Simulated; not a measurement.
**BH7NPSi: one molecule under many settings**

Aim: run BH7NPSi under a spread of inputs, and see what each costs and gives.

Method: the settings change from run to run; program: unnamed code, Gaussian basis.

## Step 1: The molecule

The geometry comes from an earlier relaxation with PBE0-D4 in a triple-zeta def2 set; it is a stationary point, not always the lowest conformer.

SMILES `BP(N)[SiH3]`, 11 atoms, charge 0, spin multiplicity 1.

Atoms are counted from 1 here; the program's logs count them from 0.

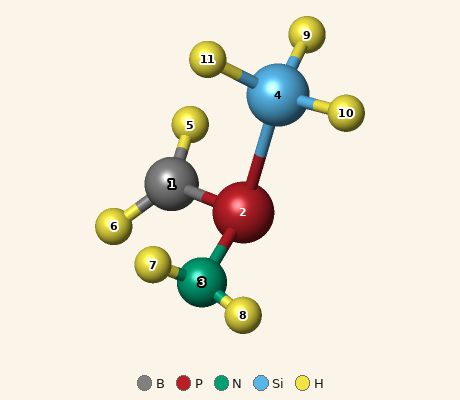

The geometry (boron grey, phosphorus red, nitrogen teal, silicon blue, hydrogen yellow); atoms are numbered from 1 in the order of the file.

Coordinates:

```xyz
11
BH7NPSi
B    -1.1065    1.5644    0.0836
P    -0.7239   -0.2078    0.2806
N    -0.1110   -0.5712    1.8224
Si    0.7577   -0.7348   -1.3159
H    -1.3039    1.9373   -1.0345
H    -1.2730    2.2814    1.0226
H     0.7808   -0.1817    2.0863
H    -0.1940   -1.5346    2.1052
H     0.2058   -0.2858   -2.6187
H     0.9429   -2.2103   -1.3278
H     2.0906   -0.1138   -1.0832
```

## Step 2: CCSD/def2-mTZVP

This run has charge -1, multiplicity 2.

The input, in.yaml:

```yaml
crystal:
  periodic: [false, false, false]
  atoms:
    - {symbol: B, position_ang: [-1.106542, 1.564354, 0.083569]}
    - {symbol: P, position_ang: [-0.723879, -0.207782, 0.280647]}
    - {symbol: N, position_ang: [-0.111027, -0.571156, 1.822375]}
    - {symbol: Si, position_ang: [0.757749, -0.734845, -1.315877]}
    - {symbol: H, position_ang: [-1.303863, 1.937289, -1.034517]}
    - {symbol: H, position_ang: [-1.273034, 2.281426, 1.022630]}
    - {symbol: H, position_ang: [0.780817, -0.181735, 2.086332]}
    - {symbol: H, position_ang: [-0.193958, -1.534591, 2.105238]}
    - {symbol: H, position_ang: [0.205776, -0.285772, -2.618732]}
    - {symbol: H, position_ang: [0.942878, -2.210275, -1.327797]}
    - {symbol: H, position_ang: [2.090583, -0.113813, -1.083167]}
basis:
  gaussian: {orbitals: def2-mTZVP}
total_charge: -1
magnetization: {spin_polarized: true, initial_magnetization: 1}
hamiltonian: {xc: {name: HF}}
correlation: {method: ccsd}
```

Run with:

```sh
> dft run in.yaml --threads 2 --pin off --events-out ev --progress --plain --max-ram 4352MiB
```

Standard output, shortened:

```text
Functional definition: HF
  name "HF"
  cite "Fock, Z. Phys. 61, 126 (1930) doi:10.1007/BF01340294"
  parent pbe
[...]
940 factors; integrals over basis functions are off by at most 1.1e-3 eV
[...]
mean field -19397.67762838 eV, -712.8515046248 hartree, gradient 2.0e-6 eV, S^2 0.768397; 1 other end points of the search recorded, 0 dependent functions left out
determinant -19397.67762838 eV, -712.8515046248 hartree, with singles and doubles -19411.52713373 eV, -713.3604645588 hartree
determinant -19395.90601112 eV, -712.7863988914 hartree, with singles and doubles -19410.03122670 eV, -713.3054909894 hartree
12 core orbitals not correlated: weight in the atoms' cores, before any rotation towards them, 1.000 or more for the frozen orbitals, at most 0.000 for the correlated occupied ones
reference -19397.67762838 eV, -712.8515046248 hartree; 13, 12 occupied and 78, 79 virtual orbitals, 940 factors
second order -12.38509540 eV of doubles, -0.00000000 eV of singles
cycle   1  -13.84932266 eV  change    1.8e-4 eV  update   2.2e-3
[...]
cycle  10  -13.84999350 eV  change   -5.8e-6 eV  update   7.7e-6
Total energy: -19411.52762188 eV, -713.3604824982 hartree
```

It took 27 s on 2 threads of Arm Neoverse V1, shared host; peak memory 0.81 GiB.

⟨S²⟩ 0.768, T1 0.018.

## Step 3: rPW86-PBE/cc-pVTZ

Options: charge -1, multiplicity 2, high accuracy.

Changes to in.yaml since step 2:

```diff
@@ -15,6 +15,7 @@
 basis:
-  gaussian: {orbitals: def2-mTZVP}
+  gaussian: {orbitals: cc-pVTZ}
 total_charge: -1
 magnetization: {spin_polarized: true, initial_magnetization: 1}
-hamiltonian: {xc: {name: HF}}
-correlation: {method: ccsd}
+hamiltonian: {xc: {name: rPW86-PBE}}
+accuracy: high
+output: {forces: true}
```

Launched as before.

Standard output, shortened:

```text
Functional definition: rPW86-PBE
  name "rPW86-PBE"
  cite "Murray, Lee & Langreth, J. Chem. Theory Comput. 5, 2754 (2009) doi:10.1021/ct900365q"
  cite "Perdew, Burke & Ernzerhof, Phys. Rev. Lett. 77, 3865 (1996) doi:10.1103/PhysRevLett.77.3865"
  parent pbe
[...]
4020 factors; integrals over basis functions are off by at most 3.9e-9 eV
[...]
mean field -19470.35389540 eV, -715.5223081760 hartree, gradient 5.9e-8 eV, S^2 0.754983; 2 other end points of the search recorded, 0 dependent functions left out
[...]
reference -19470.35391095 eV, -715.5223087474 hartree; 25, 24 occupied and 201, 202 virtual orbitals, 4020 factors
Total energy: -19470.35391095 eV, -715.5223087474 hartree
Atom 0 at    -1.106542     1.564354     0.083569 Å, force     0.150862     0.937762     0.012326 eV/Å
Atom 1 at    -0.723879    -0.207782     0.280647 Å, force    -1.670212    -0.945561    -1.026737 eV/Å
Atom 2 at    -0.111027    -0.571156     1.822375 Å, force     0.336069    -0.024297     1.133878 eV/Å
Atom 3 at     0.757749    -0.734845    -1.315877 Å, force    -0.120893     0.256628     0.509074 eV/Å
Atom 4 at    -1.303863     1.937289    -1.034517 Å, force     0.013430     0.105104    -0.249213 eV/Å
Atom 5 at    -1.273034     2.281426     1.022630 Å, force    -0.100055     0.121558     0.221379 eV/Å
Atom 6 at     0.780817    -0.181735     2.086332 Å, force     0.530505     0.239740     0.242356 eV/Å
Atom 7 at    -0.193958    -1.534591     2.105238 Å, force     0.063441    -0.300106    -0.003350 eV/Å
Atom 8 at     0.205776    -0.285772    -2.618732 Å, force     0.064762    -0.026662    -0.352424 eV/Å
Atom 9 at     0.942878    -2.210275    -1.327797 Å, force     0.212495    -0.440734    -0.255973 eV/Å
Atom 10 at     2.090583    -0.113813    -1.083167 Å, force     0.519595     0.076569    -0.231317 eV/Å
Dipole moment:     0.614652    -0.942345     0.185040 e Å
```

Wall time 71 s (2 threads of Arm Neoverse V1, shared host); peak memory 1.7 GiB.

Largest force 2.177 eV/Å, ⟨S²⟩ 0.755.

## Step 4: SVWN5/def2-TZVPP

Set apart from the defaults: atoms shaken by 0.15 Å, density fitting with cc-pVTZ-jkfit, finite nuclei, relativity set to none, high accuracy.

The input, in.yaml:

```yaml
crystal:
  periodic: [false, false, false]
  atoms:
    - {symbol: B, position_ang: [-1.049610, 1.456434, 0.327333]}
    - {symbol: P, position_ang: [-0.807779, -0.203699, 0.253996]}
    - {symbol: N, position_ang: [0.006607, -0.283301, 1.981649]}
    - {symbol: Si, position_ang: [0.501212, -0.775081, -1.471323]}
    - {symbol: H, position_ang: [-1.281465, 1.846418, -0.729423]}
    - {symbol: H, position_ang: [-1.237153, 2.331049, 1.323656]}
    - {symbol: H, position_ang: [0.758933, -0.426016, 1.959677]}
    - {symbol: H, position_ang: [-0.131351, -1.515372, 2.049346]}
    - {symbol: H, position_ang: [0.177836, -0.392227, -2.394701]}
    - {symbol: H, position_ang: [1.178947, -2.191972, -1.230113]}
    - {symbol: H, position_ang: [2.132256, -0.354321, -1.245596]}
basis:
  gaussian: {orbitals: def2-TZVPP, fitting: {mean_field: cc-pVTZ-jkfit}, nuclear_model: gaussian}
hamiltonian: {xc: {name: SVWN5}, pseudopotentials: {relativity: none}}
accuracy: high
output: {forces: true}
```

Same command.

Standard output, shortened:

```text
Functional definition: SVWN5
  name "SVWN5"
  cite "Dirac, Proc. Camb. Phil. Soc. 26, 376 (1930) doi:10.1017/S0305004100016108"
  cite "Slater, Phys. Rev. 81, 385 (1951) doi:10.1103/PhysRev.81.385"
  cite "Vosko, Wilk & Nusair, Can. J. Phys. 58, 1200 (1980) doi:10.1139/p80-159"
[...]
610 factors; integrals over basis functions are off by at most 1.2e0 eV
[...]
mean field -19351.90973211 eV, -711.1695654595 hartree, gradient 4.6e-8 eV, S^2 0.000000; 0 other end points of the search recorded, 0 dependent functions left out
[...]
reference -19351.90973645 eV, -711.1695656189 hartree; 24, 24 occupied and 220, 220 virtual orbitals, 610 factors
Total energy: -19351.90973645 eV, -711.1695656189 hartree
Atom 0 at    -1.049610     1.456434     0.327333 Å, force    -1.145609     4.913915     1.331030 eV/Å
Atom 1 at    -0.807779    -0.203699     0.253996 Å, force     1.925048    -2.642641     2.992497 eV/Å
Atom 2 at     0.006607    -0.283301     1.981649 Å, force   -27.330710    -2.102486    -1.024126 eV/Å
Atom 3 at     0.501212    -0.775081    -1.471323 Å, force    10.586013    -8.312226    20.553441 eV/Å
Atom 4 at    -1.281465     1.846418    -0.729423 Å, force    -0.452665     0.930964    -1.412594 eV/Å
Atom 5 at    -1.237153     2.331049     1.323656 Å, force     0.493159    -1.793711    -1.515625 eV/Å
Atom 6 at     0.758933    -0.426016     1.959677 Å, force    26.761395    -3.262400    -1.359134 eV/Å
Atom 7 at    -0.131351    -1.515372     2.049346 Å, force    -0.290024     3.780024     0.639553 eV/Å
Atom 8 at     0.177836    -0.392227    -2.394701 Å, force    -7.040071     7.584548   -19.414369 eV/Å
Atom 9 at     1.178947    -2.191972    -1.230113 Å, force    -1.503947     0.555759    -0.527057 eV/Å
Atom 10 at     2.132256    -0.354321    -1.245596 Å, force    -2.002590     0.348253    -0.263616 eV/Å
Dipole moment:     0.155063    -0.419681    -0.277949 e Å
```

Run time: 4.6 s. Hardware: 2 threads of Arm Neoverse V1, shared host.

Largest force 27.431 eV/Å, dipole 2.53 D.

## Step 5: RPBE/cc-pVDZ

Options: unrestricted orbitals, atoms shaken by 0.15 Å, density fitting with def2-universal-jkfit, D3(BJ) dispersion, the search for lower states set to full.

The input, in.yaml:

```yaml
crystal:
  periodic: [false, false, false]
  atoms:
    - {symbol: B, position_ang: [-0.917534, 1.556536, 0.164935]}
    - {symbol: P, position_ang: [-0.250360, -0.149506, 0.453622]}
    - {symbol: N, position_ang: [-0.024041, -0.395764, 1.789211]}
    - {symbol: Si, position_ang: [0.375899, -0.655172, -1.470404]}
    - {symbol: H, position_ang: [-1.704783, 1.950456, -1.155996]}
    - {symbol: H, position_ang: [-1.245880, 2.537184, 1.134768]}
    - {symbol: H, position_ang: [0.845412, -0.357049, 1.925782]}
    - {symbol: H, position_ang: [-0.157258, -1.307059, 1.896515]}
    - {symbol: H, position_ang: [-0.016757, -0.256006, -2.523241]}
    - {symbol: H, position_ang: [1.033427, -2.152047, -1.341686]}
    - {symbol: H, position_ang: [1.946941, -0.107918, -1.001678]}
basis:
  gaussian: {orbitals: cc-pVDZ, fitting: {mean_field: def2-universal-jkfit}}
magnetization: {spin_polarized: true, initial_magnetization: 0}
hamiltonian: {xc: {name: RPBE}, dispersion: d3bj}
scf: {lower_state_search: full}
output: {forces: true}
```

Launched as before.

Standard output, shortened:

```text
Functional definition: RPBE
  name "RPBE"
  cite "Hammer, Hansen & Nørskov, Phys. Rev. B 59, 7413 (1999) doi:10.1103/PhysRevB.59.7413"
  cite "Perdew, Burke & Ernzerhof, Phys. Rev. Lett. 77, 3865 (1996) doi:10.1103/PhysRevLett.77.3865"
[...]
534 factors; integrals over basis functions are off by at most 4.3e-1 eV
[...]
mean field -19435.50122489 eV, -714.2414961587 hartree, gradient 3.9e-5 eV, S^2 0.000000; 0 other end points of the search recorded, 0 dependent functions left out
[...]
reference -19435.50126746 eV, -714.2414977234 hartree; 24, 24 occupied and 75, 75 virtual orbitals, 534 factors
Total energy: -19437.32953570 eV, -714.3086853417 hartree
Atom 0 at    -0.917534     1.556536     0.164935 Å, force    -2.800057     1.592062    -0.946788 eV/Å
Atom 1 at    -0.250360    -0.149506     0.453622 Å, force    -9.426131     9.215317   -21.948795 eV/Å
Atom 2 at    -0.024041    -0.395764     1.789211 Å, force    -1.979094    -1.849389    18.356393 eV/Å
Atom 3 at     0.375899    -0.655172    -1.470404 Å, force     8.389244    -5.395251     9.084115 eV/Å
Atom 4 at    -1.704783     1.950456    -1.155996 Å, force     2.069606    -0.977514     2.363994 eV/Å
Atom 5 at    -1.245880     2.537184     1.134768 Å, force     0.848491    -1.831551    -1.485780 eV/Å
Atom 6 at     0.845412    -0.357049     1.925782 Å, force    10.246423     1.078284     3.194700 eV/Å
Atom 7 at    -0.157258    -1.307059     1.896515 Å, force    -1.626330    -5.954780     2.247968 eV/Å
Atom 8 at    -0.016757    -0.256006    -2.523241 Å, force    -3.823772     3.583836    -8.975074 eV/Å
Atom 9 at     1.033427    -2.152047    -1.341686 Å, force    -1.084729     0.699107    -0.599844 eV/Å
Atom 10 at     1.946941    -0.107918    -1.001678 Å, force    -0.813652    -0.160121    -1.290889 eV/Å
Dipole moment:     0.283502    -0.711798     0.315473 e Å
```

Wall time 3 s (2 threads of Arm Neoverse V1, shared host).

Largest force 25.603 eV/Å, dipole 3.98 D, ⟨S²⟩ 0.000.

(Part 1 of 2 ends here.)
